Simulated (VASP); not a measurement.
# Electron bands of CdCu₂GeSe₄

CdCu₂GeSe₄ in the tetragonal space group I4̄2m, a = 5.748 Å and c = 11.053 Å. These bands were taken from a TB-mBJ calculation by VASP (4 × 4 × 4 k-points). Dots are the computed points. Zero is the top of the valence band.

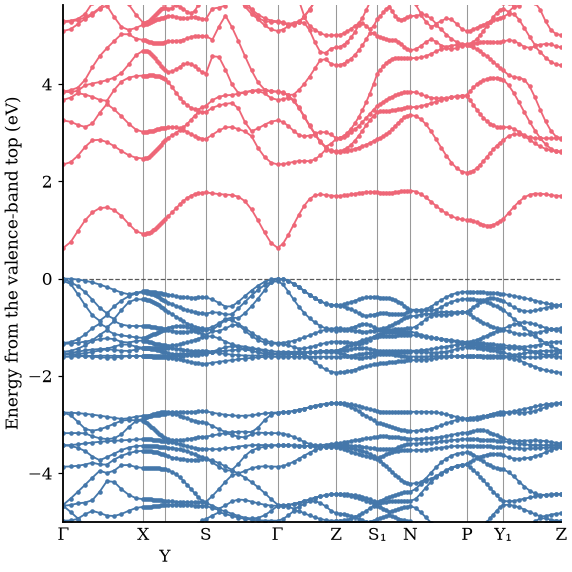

Both band edges lie at Γ on this path. The smallest gap on the path, 0.63 eV, is a vertical one to within 0.01 eV. The top valence bands (10 of them) reach down to −1.9 eV. The run leaves out spin–orbit coupling, which splits some of these bands by up to a few tenths of an eV.

Measured cost: 5.7 min on 8 MPI ranks of AMD EPYC 7R43 (Zen 3), shared host (VASP, SCF and bands, TB-mBJ, CdCu2GeSe4, 8 atoms, k-mesh 4×4×4, cutoff 410 eV).
